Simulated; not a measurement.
**ZnSiAs2 (I-42d): band gap by G0W0 on LDA**

Wanted: the gap of ZnSiAs2 (I-42d) with a many-body correction, and the time that it takes.

Program: an electronic-structure code. Level of theory: LDA, then G0W0 on it, plane waves, PAW. Results are calculated unless marked as measured.

## Step 1: The starting structure

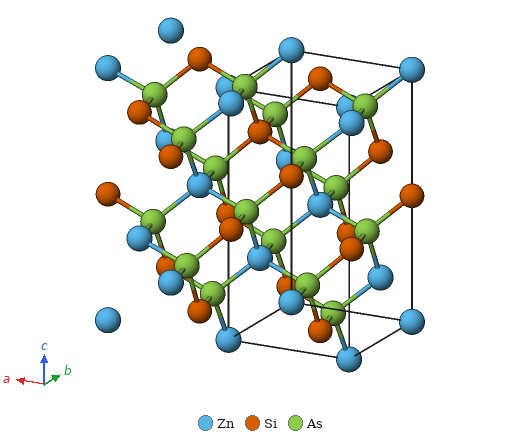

The starting structure, seen from a free direction (zinc blue, silicon orange, arsenic green). 2×1×1 cells are drawn. This picture shows the conventional cell, with its axes. Bonds to atoms that aren't drawn are left out. Some periodic images of atoms are drawn too.

The cell and positions are those that the Materials Project relaxed with its own functionals (PBE, PBE+U or r2SCAN), kept fixed.

The logs state that the PAW files were generated under PBE.

## Step 2: The LDA band structure

Levels along a band path and on the mesh show where this functional puts the band edges.

This step: DFT, LDA, plane waves, PAW; PAW set soft_1.

Input file input.yaml:

```yaml
crystal:
  lattice:
    - [-2.8034814401, 2.8034814401, 5.4693400406]
    - [2.8034814401, -2.8034814401, 5.4693400406]
    - [2.8034814401, 2.8034814401, -5.4693400406]
  atoms:
    - { symbol: Zn, position: [0.0, 0.0, 0.0] }
    - { symbol: Zn, position: [0.75, 0.25, 0.5] }
    - { symbol: Si, position: [0.5, 0.5, 0.0] }
    - { symbol: Si, position: [0.25, 0.75, 0.5] }
    - { symbol: As, position: [0.875, 0.86220828, 0.48720828] }
    - { symbol: As, position: [0.13779172, 0.625, 0.01279172] }
    - { symbol: As, position: [0.61220828, 0.125, 0.98720828] }
    - { symbol: As, position: [0.375, 0.38779172, 0.51279172] }
kpoints:
  mp_grid: { grid: [6, 6, 6] }
  band_path:
    path:
      - [[0.0, 0.0, 0.0], [0.0, 0.0, 0.5], [0.25, 0.25, 0.25], [0.0, 0.5, 0.0], [0.0, 0.0, 0.0], [0.5, 0.5, -0.5], [0.3156849, 0.6843151, -0.3156849]]
      - [[-0.3156849, 0.3156849, 0.3156849], [0.0, 0.0, 0.0]]
      - [[0.0, 0.0, 0.5], [-0.1313698, 0.1313698, 0.5]]
      - [[0.5, 0.5, -0.1313698], [0.5, 0.5, -0.5]]
    npoints: 10
hamiltonian:
  xc: lda
  pseudopotentials: { kind: paw, paw: { folder: soft_1 }, xc_functional: pbe }
scf:
  occupations: { method: fermi_dirac, width: 0.02 }
  n_extra_bands: 6
output:
  eigenvalues: true
```

Run with:

```sh
$ dft run input.yaml --threads 24 --pin off --max-ram 82944MiB --backend cuda --events-out ev --progress --plain --runs-dir out --devices 1 --max-vram 78GiB
```

Numbers of over 12 decimals in the logs are rounded to 6 here.

The log of the run:

```text
scf.n_extra_bands = 6 over 46 filled bands (N_el = 92.0): the run solves 52 bands
GPUs: using 1 of 1 available (devices: 1).
Engine: dft, aarch64-unknown-linux-gnu
Pseudopotentials: kind: paw
Pseudopotential: Zn, paw, valence charge 12, recommended cutoff 420 eV (normal), soft_1/Zn.paw
Pseudopotential: Si, paw, valence charge 4, recommended cutoff 420 eV (normal), soft_1/Si.paw
Pseudopotential: As, paw, valence charge 15, recommended cutoff 420 eV (normal), soft_1/As.paw
Functional definition: SPW92
  exchange = slater_x
  correlation = pw_c
device memory: the entry about to start is reckoned to put 3.7 GiB on a device that reports 178.9 GiB free (of which the cap on the GPU budget leaves the run 78.0 GiB)
GPU FFT provider: cuFFT
GPU libraries: cuBLAS 13.8.1, cuFFT 12.4.0, cuSOLVER 12.3.2
GPU matrix products: emulated (plane waves: as basis.precision tells), large ones in fixed point in workspaces of 1.00 GiB
Crystal: 8 atoms, lattice volume = 171.945 Å³
Basis set: ecut = 420 eV, 3387 PW (Γ)
Bands: 52, of which v1, the nominal top of the filled ones, is band 46 counted from 1 (45 counted from 0)
Symmetry: 8 space group operations
Space group: I-42d (ITA 122), of the structure as read, at distance tolerance 5.6e-5 Å
k-points: 30 of 216 (time reversal used)
Non-local potential: Zn, projectors of the file, l = 0: 2, l = 1: 2, l = 2: 3, l = 3: 1
Non-local potential: Si, projectors of the file, l = 0: 2, l = 1: 2, l = 2: 1
Non-local potential: As, projectors of the file, l = 0: 2, l = 1: 2, l = 2: 3, l = 3: 1
PAW form: soft (Blöchl's): semilocal exchange-correlation on the pseudo side does not see the compensation charge
PAW frozen core: Zn, regenerated for the run's functional, and the local potential with it (the file was generated under x = pbe(κ = 0.804, μ = 0.219515), c = pbe(β = 0.066725))
PAW frozen core: Si, regenerated for the run's functional, and the local potential with it (the file was generated under x = pbe(κ = 0.804, μ = 0.219515), c = pbe(β = 0.066725))
PAW frozen core: As, regenerated for the run's functional, and the local potential with it (the file was generated under x = pbe(κ = 0.804, μ = 0.219515), c = pbe(β = 0.066725))
PAW one-centre angular grid: Zn, 590 points (default); XC on 64 Gauss nodes
PAW one-centre angular grid: Si, 110 points (default); XC on 64 Gauss nodes
PAW one-centre angular grid: As, 590 points (default); XC on 64 Gauss nodes
Initial density: superposition of atomic densities (chi_scale 0.1, normalization cell, long waves kept (reshape's long-wave potential 0.02 eV rms))
Initial wavefunctions: pseudopotential atomic-orbital guess
GPU buffer pool allocated for 110592 grid points (all kernels)
GPU transforms: local potential and band sums: pruned to the plane-wave sphere, on 45×45×45
Functional: x = slater, c = lda
SCF iter   1: F=—  HF=-26806.521106 eV  |F-HF|=—  |Δ(HF+E_count)|=         —  Δρ=3.88e-2  dr2=2.09e0  ethr=3.10e-3  ⟨swp⟩=8.0  Hψ=6817  notcnv=0
preconditioner: auto → Resta (q_TF=auto, 2.458 Å⁻¹)  ε∞=5.9  [insulator: Δε(μ)=1.034 eV  Ē_g=9.193 eV  σ=0.020 eV  W_gap=1.00  n_scr=36 (ndim 8)  ℏωp=20.4 eV  f_vac=0.000  D(μ)=0.00/eV (n_scr^D=0)  ε∞_Penn≈5.9]
SCF iter   2: F=—  HF=-26806.112444 eV  |F-HF|=—  |Δ(HF+E_count)|=   4.09e-1  Δρ=2.03e-2  dr2=6.31e-1  ethr=2.28e-3  ⟨swp⟩=2.0  Hψ=2492  notcnv=0  defer=30
SCF iter   3: F=—  HF=-26806.025899 eV  |F-HF|=—  |Δ(HF+E_count)|=   8.65e-2  Δρ=1.38e-2  dr2=2.01e-1  ethr=6.86e-4  ⟨swp⟩=2.2  Hψ=2345  notcnv=0  defer=30
SCF iter   4: F=—  HF=-26805.925342 eV  |F-HF|=—  |Δ(HF+E_count)|=   1.01e-1  Δρ=3.28e-3  dr2=1.33e-2  ethr=2.18e-4  ⟨swp⟩=3.0  Hψ=2754  notcnv=0  defer=30
SCF iter   5: F=—  HF=-26805.924824 eV  |F-HF|=—  |Δ(HF+E_count)|=   5.17e-4  Δρ=4.41e-4  dr2=4.51e-4  ethr=1.44e-5  ⟨swp⟩=2.1  Hψ=2315  notcnv=0  defer=30
SCF iter   6: F=—  HF=-26805.925073 eV  |F-HF|=—  |Δ(HF+E_count)|=   2.48e-4  Δρ=2.65e-4  dr2=1.10e-4  ethr=4.90e-7  ⟨swp⟩=2.0  Hψ=2888  notcnv=0  defer=30
SCF iter   7: F=—  HF=-26805.924886 eV  |F-HF|=—  |Δ(HF+E_count)|=   1.87e-4  Δρ=7.00e-5  dr2=9.17e-6  ethr=1.20e-7  ⟨swp⟩=2.0  Hψ=2910  notcnv=0  defer=30
SCF iter   8: F=—  HF=-26805.925029 eV  |F-HF|=—  |Δ(HF+E_count)|=   1.43e-4  Δρ=3.30e-5  dr2=7.73e-7  ethr=9.97e-9  ⟨swp⟩=2.0  Hψ=2910  notcnv=0  defer=30
SCF iter   9: F=-26805.925030 eV  HF=-26805.925030 eV  |F-HF|=4.56e-9  |Δ(HF+E_count)|=   9.46e-7  Δρ=5.87e-6  dr2=3.75e-8  ethr=1.09e-10  ⟨swp⟩=9.8  Hψ=5388  notcnv=0
SCF 1 converged in 9 iterations: F = -26805.925030 eV  dr2 = 3.75e-8
  greatest PAW one-centre occupation: 0.999 electrons in one spin orbital (limit 2), on the As atom at site 6 (counted from 0), in its partial waves of l = 2
device memory: the entry about to start is reckoned to put 9.8 GiB on a device that reports 182.5 GiB free (of which the cap on the GPU budget leaves the run 78.0 GiB)
NSCF: frozen V_eff on 94 k-points, pencils in batches of 32, up to order 232
SCF converged after 9 iterations
Free energy (F): -26805.925030 eV
Harris-Foulkes:  -26805.925030 eV  (|F-HF|=4.56e-9)
Internal energy: -26805.925030 eV  (E = F + TS)
E sigma→0 (E₀):  -26805.925030 eV
Fermi energy:    7.841203 eV
--- Per-component energies (eV) ---
  E_band       = -1049.407038
  E_kinetic    = 771.201311
  E_local      = -13281.523122  (includes V_loc(G=0)·N_el)
  E_nonlocal   = 129.371352
  E_hartree    = 6573.868503
  E_xc         = -549.151896
  E_vxc        = -496.384560  (∫ρ·V_xc dr)
  E_paw        = -12347.789680  (= ΣΔE_a)
  E_vpaw       = -1319.816115  (= ΣTr[D̂ρ^β])
  E_aug_tail   = -0.000472  (compensation charges beyond the density's cutoff)
  E_ewald      = -8113.484890
  E_core_change = 11.583865  (= ΣΔE_core)
  E_smearing   = -0.000000  (= −TS)
  E_closure    = 0.000000  (closes the sum)
  Σ components = -26805.925030   (vs F -26805.925030, Δ=0.00e0)
--- Band table (eV; the first three rows and the last of 30) ---
  k-point 0: bands = [... 42 lower, 4.9623, 7.2385, 7.2385, 7.3706, 8.3118, 8.4414, 9.0090, 10.3086, ... 2 higher]
  k-point 1: bands = [... 42 lower, 5.1708, 5.6474, 6.6810, 7.1483, 8.8436, 9.3442, 10.1480, 10.4132, ... 2 higher]
  k-point 2: bands = [... 42 lower, 5.5160, 5.6281, 6.2610, 6.9080, 9.2706, 9.4579, 9.6996, 10.5090, ... 2 higher]
  k-point 29: bands = [... 42 lower, 5.4363, 5.4363, 6.1679, 6.1679, 8.6108, 8.6108, 8.7937, 8.7937, ... 2 higher]
```

Elapsed: 1.6 s, on 1 × NVIDIA GB200 (shared by 2 runs) with 24 threads of Arm Neoverse V2, shared host; peak memory 1.1 GiB.

Numbers from this step:

```yaml
filled_bands: 46
gap: 0.9412 eV
valence_top_at: Γ
conduction_bottom_at: Γ
least_direct_gap: 0.9412 eV
```

Over mesh and path the gap is 0.941 eV, direct, at k = Γ.

Electronic bands along the path, in eV, zero at the top of the highest nominally filled band:

```csv
point,band 43,band 44,band 45,band 46,band 47,band 48,band 49,band 50
Γ,-2.41,-0.13,-0.13,0.00,0.94,1.07,1.64,2.94
X,-1.14,-1.14,-0.64,-0.64,1.12,1.12,2.64,2.64
P,-1.13,-1.13,-1.02,-1.02,1.99,1.99,2.26,2.26
N,-2.34,-1.80,-1.53,-0.88,2.38,2.50,2.60,3.61
Γ,-2.41,-0.13,-0.13,0.00,0.94,1.07,1.64,2.94
M,-1.93,-1.93,-1.20,-1.20,1.24,1.24,1.42,1.42
S,-2.28,-2.06,-1.12,-0.69,1.38,2.39,2.61,2.70
jump to S0,-2.28,-2.06,-1.12,-0.69,1.38,2.39,2.61,2.70
Γ,-2.41,-0.13,-0.13,0.00,0.94,1.07,1.64,2.94
jump to X,-1.14,-1.14,-0.64,-0.64,1.12,1.12,2.64,2.64
R,-1.25,-1.25,-1.04,-1.04,1.54,1.54,3.15,3.15
jump to G,-1.25,-1.25,-1.04,-1.04,1.54,1.54,3.15,3.15
M,-1.93,-1.93,-1.20,-1.20,1.24,1.24,1.42,1.42
```

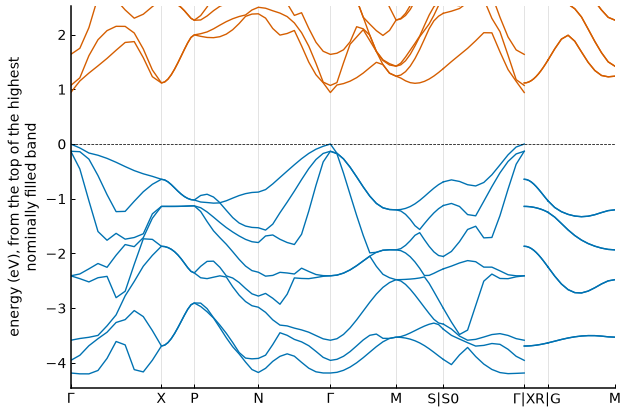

Electronic bands along the path; lines of filled and empty bands in two colours.

## Step 3: The quasiparticle correction

G0W0 replaces the xc potential by a self-energy built once from the orbitals of the start. Levels are corrected in the window of bands that the input names, at points of the mesh.

This step: G0W0 on LDA, plane waves, PAW; PAW set soft_1.

input.yaml, the sections that differ from step 2:

```yaml
kpoints:
  mp_grid: { grid: [4, 4, 4] }
scf:
  occupations: { method: fixed }
gw:
  n_empty_bands: 942
  ecut_chi: 180.0
  qp_bands: [v2, c2]
  qp_kpoints: band_edges
  screening: { model: contour_deformation }
# crystal, hamiltonian: as in step 2
# output: removed
```

The log of the run:

```text
GPUs: using 1 of 1 available (devices: 1).
[...]
Crystal: 8 atoms, lattice volume = 171.945 Å³
Basis set: ecut = 420 eV, 3387 PW (Γ)
Bands: 56, of which v1, the nominal top of the filled ones, is band 46 counted from 1 (45 counted from 0)
Symmetry: 8 space group operations
[...]
k-points: 13 of 64 (time reversal used)
[...]
SCF iter   1: F=—  HF=-26806.511109 eV  |F-HF|=—  |Δ(HF+E_count)|=         —  Δρ=3.88e-2  dr2=2.10e0  ethr=3.10e-3  ⟨swp⟩=5.0  Hψ=2572  notcnv=0  defer=95
[...]
SCF iter   9: F=-26805.912185 eV  HF=-26805.912185 eV  |F-HF|=7.62e-9  |Δ(HF+E_count)|=   6.09e-7  Δρ=4.23e-6  dr2=2.26e-8  ethr=1.09e-10  ⟨swp⟩=12.0  Hψ=3451  notcnv=0
SCF 1 converged in 9 iterations: F = -26805.912185 eV  dr2 = 2.26e-8
[...]
NSCF: frozen V_eff on 13 k-points
[...]
SCF converged after 9 iterations
[...]
k-point 12: bands = [... 42 lower, 5.4370, 5.4370, 6.1688, 6.1688, 8.6110, 8.6110, 8.7941, 8.7941, ... 6 higher]
--- G₀W₀: contour deformation, 7 samples at zero and on the imaginary axis and 1 off it, 64 q-points, 942 empty bands' worth ---
  eigenvalues of the whole cell's RPA ε∞ on this k-mesh (on a slab, of 1 + 4πα/V) = 15.9652, 15.9652, 17.7763; static W/v taken at q = 0 is 0.060578
  gw.qp_kpoints: band_edges: 8 of 13 stored k-points solved, in 1 pass; an edge of the gap read off the rows below is read off those points alone
    valence top: of the k-points left out ik 10 came nearest to being solved in a further pass, in band 46 (counted from 1, as in the quasiparticle table): it holds the edge there only if its correction is more favourable than any solved in that band by at least 0.685 eV; those differ by 0.050 eV
    conduction bottom: of the k-points left out ik 10 came nearest to being solved in a further pass, in band 47 (counted from 1, as in the quasiparticle table): it holds the edge there only if its correction is more favourable than any solved in that band by at least 0.571 eV; those differ by 0.355 eV
    ik  band        ε_KS         Σx   Σc(E_QP)       V_xc       Z   E_QP_lin       E_QP  E_QP is
     0    45      7.2395   -17.2277     0.9555   -15.8795  0.7616     6.8434     6.8468  root
     0    46      7.3720   -17.2848     0.9651   -15.9250  0.7614     6.9740     6.9774  root
     0    47      8.3123   -11.4139    -4.0182   -15.9383  0.7699     8.8245     8.8184  root
     0    48      8.4416    -7.2454    -3.7645   -11.1577  0.7767     8.5898     8.5894  root
     1    45      6.1358   -16.2909     1.3977   -14.4884  0.7475     5.7266     5.7311  root
     1    46      7.0379   -17.0527     1.0613   -15.5890  0.7593     6.6318     6.6355  root
     1    47      9.0850    -7.8177    -3.9407   -11.9614  0.7716     9.2890     9.2881  root
     1    48      9.5227   -10.0949    -4.1611   -14.5876  0.7567     9.8571     9.8544  root
     2    45      6.7274   -17.0272     1.2953   -15.3086  0.7551     6.2997     6.3042  root
     2    46      6.7274   -17.0272     1.2953   -15.3086  0.7551     6.2997     6.3042  root
     2    47      8.4876    -9.8309    -3.8512   -14.0148  0.7699     8.8226     8.8203  root
     2    48      8.4876    -9.8309    -3.8512   -14.0148  0.7699     8.8226     8.8203  root
     3    45      6.5106   -16.3222     1.1172   -14.8120  0.7556     6.1138     6.1176  root
     3    46      6.9930   -16.8326     1.0341   -15.4076  0.7584     6.5986     6.6020  root
     3    47      9.4464    -8.0570    -4.0687   -12.3263  0.7647     9.6479     9.6470  root
     3    48      9.5846   -10.2678    -4.1763   -14.7973  0.7572     9.9408     9.9377  root
     6    45      6.7338   -16.9657     1.2038   -15.3480  0.7563     6.3157     6.3198  root
     6    46      6.7988   -16.8678     1.1573   -15.3048  0.7564     6.3892     6.3931  root
     6    47      8.8711    -9.6710    -3.9492   -13.9488  0.7673     9.2021     9.1997  root
     6    48      9.1764    -8.4586    -3.9405   -12.6055  0.7672     9.3837     9.3828  root
     8    45      6.5878   -16.2879     1.0757   -14.8193  0.7565     6.1912     6.1949  root
     8    46      6.5878   -16.2879     1.0757   -14.8193  0.7565     6.1912     6.1949  root
     8    47      8.6676    -7.4628    -3.8110   -11.4586  0.7755     8.8530     8.8523  root
     8    48      9.4607    -9.1159    -4.0157   -13.3650  0.7600     9.6955     9.6942  root
     9    45      5.7668   -16.2819     1.5563   -14.3045  0.7442     5.3402     5.3456  root
     9    46      6.7935   -16.8030     1.1266   -15.2751  0.7570     6.3885     6.3923  root
     9    47      8.8503    -7.9832    -3.8491   -12.0086  0.7698     9.0273     9.0267  root
     9    48      9.1458    -8.0157    -3.9432   -12.1528  0.7691     9.3406     9.3398  root
    12    45      6.1688   -16.4531     1.5097   -14.5021  0.7492     5.7220     5.7275  root
    12    46      6.1688   -16.4531     1.5097   -14.5021  0.7492     5.7220     5.7275  root
    12    47      8.6110    -7.6502    -3.7540   -11.5557  0.7752     8.7628     8.7624  root
    12    48      8.6110    -7.6502    -3.7540   -11.5557  0.7752     8.7628     8.7624  root
```

Elapsed: 39 s, on 1 × NVIDIA GB200 (shared by 2 runs) with 24 threads; peak memory 3.9 GiB.

Numbers from this step:

```
bands summed                                    : 988
RPA ε∞ on this mesh (eigenvalues)               : 15.97, 15.97, 17.78
plane waves in the screening matrix             : 951
q-points in the mesh                            : 64
G0W0 gap over the corrected points              : 1.612 eV
k of the valence top                            : 0, 0, 0
k of the conduction bottom                      : 0, 0, 0
starting gap on the mesh                        : 0.9403 eV
Z at the valence top                            : 0.7614
Z at the conduction bottom                      : 0.7767
least direct G0W0 gap over the corrected points : 1.612 eV
```

Over 8 of 13 irreducible mesh points the G0W0 gap is 1.612 eV, direct, at k = Γ. The LDA gap of this run on the mesh is 0.940 eV. Other states bound it: the two that bound the G0W0 gap lie 1.070 eV apart in LDA, so state for state the correction is 1.612 − 1.070 = +0.542 eV, while gap against gap it is 1.612 − 0.940 = +0.672 eV. The start of this run differs from the step before in mesh (6×6×6 and 4×4×4).

Labels follow the order of the start: v1 is the top filled band, c1 the lowest empty one; levels that stay degenerate share a row, the window can cut a multiplet, doubted levels are not marked in this list, bands outside the window were not corrected, and the list may be a part of the corrected levels. Levels before and after the correction, in eV, zero at the valence-band top of each column:

```csv
,conduction bottom,valence top
Kohn-Sham,0.94,0.00
G0W0,1.61,0.00
```

```csv
,level,occupation,energy (eV)
Kohn-Sham,Γ v2,2,-0.133
Kohn-Sham,Γ v1,2,0.000
Kohn-Sham,Γ c1,0,0.940
Kohn-Sham,Γ c2,0,1.070
G0W0,Γ v2,2,-0.131
G0W0,Γ v1,2,0.000
G0W0,Γ c1,0,1.841
G0W0,Γ c2,0,1.612
```

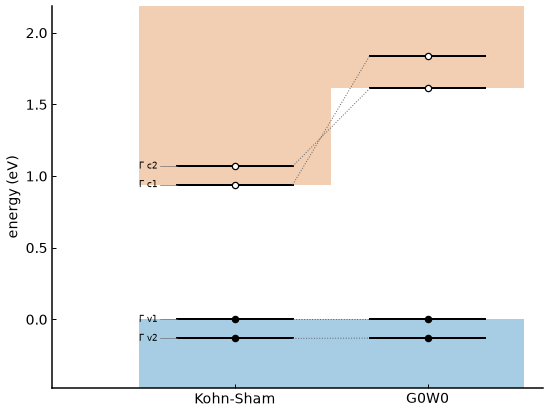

Levels before and after the correction. Shaded: valence and conduction bands. Filled marks are occupied levels, open marks empty ones.

The parts of the quasiparticle energy for the two states that bound the G0W0 gap, in eV on the run's own scale (QP = start + Σx + Σc − Vxc, with Σc at the quasiparticle energy):

```csv
edge,k,band,start,Σx,Σc,Vxc,Z,QP
valence top,Γ,46,7.372,−17.285,0.965,−15.925,0.761,6.977
conduction bottom,Γ,48,8.442,−7.245,−3.764,−11.158,0.777,8.589
```

(Continued in part 2 of 2.)

[Paths, hosts, dates, memory and timing lines, banners, echoed tables and standing remarks are left out of the program output.]

[Logs are printed without paths, hosts, clocks, repeated set-up lines and the standing remarks that a program may print on its own settings, such as how far it seeks lower states.]

[Runs of the session that timed out or met a known fault of the program may be left out.]

[Cells called generated may have been cut or substituted from an entry of the Crystallography Open Database or the Materials Project.]

[Hosts, paths, dates, database ids (printed as entryN), source tags and the programs' standing remarks are cut or masked in the printed files.]

[Where an RPA ε∞ is given, it is that of the G0W0 mesh and is not shown converged in it. Names of k-points follow the symmetry that the program found, which can be lower than the space group named. Band edges on a path are those of the sampled points; other points can move an edge, and change direct to indirect where valleys lie close.]

[Hybrid gaps are those of their k-mesh and are not shown converged in it.]
